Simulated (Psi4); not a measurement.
# M06-L/aug-cc-pVDZ run of COF2 (carbonyl fluoride)

What is the vertical singlet–triplet gap of COF2 (carbonyl fluoride) at M06-L/aug-cc-pVDZ? 

The calculation is run with Psi4 1.11.

1 further run of the same task is left out (it didn't finish).

**Experimental background.**

NIST CCCBDB quotes, for the gas: dipole moment 0.95 D.

The results are compared with them further down.

### 1 The system as given

COF2 has 4 atoms, charge 0, and is taken as a singlet. As SMILES, `O=C(F)F`. Geometry: relaxed at PBE0-D4/def2-TZVP.

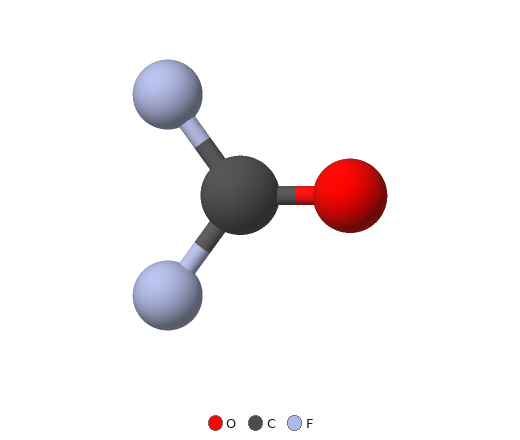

Viewed from a chosen angle; oxygen red, carbon dark grey, fluorine light blue.

### 2 Energy and forces at M06-L/aug-cc-pVDZ

The input, calc.in:

```
memory 1600 MB

molecule system {
  O     -1.242660    -0.157400     0.153910
  C     -0.091830    -0.011630     0.011370
  F      0.845490    -0.826670     0.424670
  F      0.488990     0.995700    -0.589960
  units angstrom
  symmetry c1
}

set {
  puream true
  e_convergence 1e-09
  d_convergence 1e-08
  scf_type pk
  dft_radial_points 99
  dft_spherical_points 590
}

gradient('m06-l/aug-cc-pVDZ')
print_variables()
```

On the command line:

```
$ psi4 -n 1 calc.in calc.out
```

calc.out:

```text
[...]
  Running in c1 symmetry.
[...]
  Nuclear repulsion =  120.136422940772235
[...]
  Multiplicity = 1
[...]
  Nalpha       = 16
  Nbeta        = 16
[...]
    Number of basis functions: 92
[...]
   @RKS iter   1:  -312.86358301617054   -1.14125e-01   7.41411e-03 DIIS/ADIIS
[...]
   @RKS iter  11:  -313.02591350519032   -2.27374e-13   9.88242e-09 DIIS
[...]
    Orbital Energies [Eh]
    ---------------------
    Doubly Occupied:
       1A    -24.600755     2A    -24.600751     3A    -19.034059
       4A    -10.320910     5A     -1.329580     6A     -1.263187
       7A     -1.094289     8A     -0.668937     9A     -0.596665
      10A     -0.543061    11A     -0.514247    12A     -0.446350
      13A     -0.439406    14A     -0.423855    15A     -0.376100
      16A     -0.327012
[...]
  @RKS Final Energy:  -313.02591350519032
   => Energetics <=
    Nuclear Repulsion Energy =            120.1364229407722348
    One-Electron Energy =                -670.6761133619968405
    Two-Electron Energy =                 272.4194116221916602
    DFT Exchange-Correlation Energy =     -34.9056347061574073
    Empirical Dispersion Energy =           0.0000000000000000
    VV10 Nonlocal Energy =                  0.0000000000000000
    Total Energy =                       -313.0259135051903172
[...]
 Multipole Moments:
 ------------------------------------------------------------------------------------
     Multipole            Electronic (a.u.)      Nuclear  (a.u.)        Total (a.u.)
 ------------------------------------------------------------------------------------
 L = 1.  Multiply by 2.5417464519 to convert [e a0] to [Debye]
 Dipole X            :          1.5557787           -1.1401014            0.4156773
 Dipole Y            :          0.1970686           -0.1444089            0.0526597
 Dipole Z            :         -0.1926993            0.1412094           -0.0514899
 Magnitude           :                                                    0.4221515
[...]
  -Total Gradient:
     Atom            X                  Y                   Z
    ------   -----------------  -----------------  -----------------
       1        0.020687067980     0.002620259813    -0.002562153703
       2       -0.003624703737    -0.000456857292     0.000447493237
       3       -0.010182900758     0.007431257897    -0.003683088826
       4       -0.006854627692    -0.009591596629     0.005794717973
[...]
```

It took 22 s on 1 thread of Intel Xeon 6975P-C (Granite Rapids), shared host; peak memory 0.85 GiB.

### 3 The triplet at the same level

The input, job.in:

```
memory 1600 MB

molecule molecule1 {
  0 3
  O     -1.242660    -0.157400     0.153910
  C     -0.091830    -0.011630     0.011370
  F      0.845490    -0.826670     0.424670
  F      0.488990     0.995700    -0.589960
  symmetry c1
}

set basis aug-cc-pVDZ
set reference uks
set puream true
set e_convergence 1e-09
set d_convergence 1e-08
set scf_type pk
set dft_radial_points 99
set dft_spherical_points 590
set maxiter 100

e, wfn = gradient("m06-l", return_wfn=True)
oeprop(wfn, "QUADRUPOLE", "LOWDIN_CHARGES", "MAYER_INDICES")
```

On the command line:

```
$ psi4 job.in job.out -n 1
```

job.out, cut to the lines that bear on the results:

```text
[...]
  Running in c1 symmetry.
[...]
  Nuclear repulsion =  120.136422940772235
[...]
  Multiplicity = 3
[...]
  Nalpha       = 17
  Nbeta        = 15
[...]
    Number of basis functions: 92
[...]
   @UKS iter   1:  -312.56685534672278    1.82602e-01   6.95026e-03 ADIIS/DIIS
[...]
   @UKS iter  14:  -312.77308286579751   -8.52651e-13   1.63463e-09 DIIS
[...]
   @S^2 Observed:                2.007235369E+00
[...]
  @UKS Final Energy:  -312.77308286579751
   => Energetics <=
    Nuclear Repulsion Energy =            120.1364229407722348
    One-Electron Energy =                -670.6014927638648260
    Two-Electron Energy =                 272.6398724596833745
    DFT Exchange-Correlation Energy =     -34.9478855023883170
    Empirical Dispersion Energy =           0.0000000000000000
    VV10 Nonlocal Energy =                  0.0000000000000000
    Total Energy =                       -312.7730828657975053
[...]
  -Total Gradient:
     Atom            X                  Y                   Z
    ------   -----------------  -----------------  -----------------
       1        0.268583235408     0.034020094472    -0.033266520137
       2       -0.259436688815    -0.032858584867     0.032132333561
       3       -0.012966293232     0.042313640948    -0.023314867554
       4        0.003813823264    -0.043475964735     0.024449822007
[...]
 Multipole Moments:
 ------------------------------------------------------------------------------------
     Multipole            Electronic (a.u.)      Nuclear  (a.u.)        Total (a.u.)
 ------------------------------------------------------------------------------------
 L = 1.  Multiply by 2.5417464519 to convert [e a0] to [Debye]
 Dipole X            :          1.0108626           -1.1401014           -0.1292388
 Dipole Y            :          0.1280449           -0.1444089           -0.0163640
 Dipole Z            :         -0.1252047            0.1412094            0.0160047
 Magnitude           :                                                    0.1312501
 L = 2.  Multiply by 1.3450342976 to convert [e a0^2] to [Debye ang]
 Quadrupole XX       :        -90.4986369           74.7397707          -15.7588662
 Quadrupole XY       :          1.1730210           -1.2320205           -0.0589994
[...]
```

Run time: 35 s. Hardware: 1 thread of Intel Xeon 6975P-C (Granite Rapids), shared host; peak memory 0.86 GiB.

### 4 What came out

Level: M06-L/aug-cc-pVDZ.

| quantity | value |
| --- | --- |
| singlet: total energy | -313.02591 Eh |
| singlet: dipole moment | 1.07 D |
| singlet: HOMO energy | -8.90 eV |
| singlet: LUMO energy | -1.32 eV |
| singlet: HOMO–LUMO gap | 7.58 eV |
| singlet: largest force on an atom | 1.080 eV/Å |
| triplet: total energy | -312.77308 Eh |
| triplet: dipole moment | 0.33 D |
| triplet: HOMO energy (highest over α and β) | -2.03 eV |
| triplet: ⟨S²⟩ | 2.007 |
| triplet: largest force on an atom | 14.026 eV/Å |
| vertical energy of the triplet above the singlet | 6.880 eV |

What this shows: At this shape the triplet lies 6.88 eV (664 kJ/mol) above the singlet. The largest force (singlet) is 1.08 eV/Å: the shape isn't a stationary point for this species at this level. At M06-L/aug-cc-pVDZ: Experiment gives 0.95 D for the dipole moment (NIST CCCBDB), so the computed value is 0.12 D (13 %) too high.
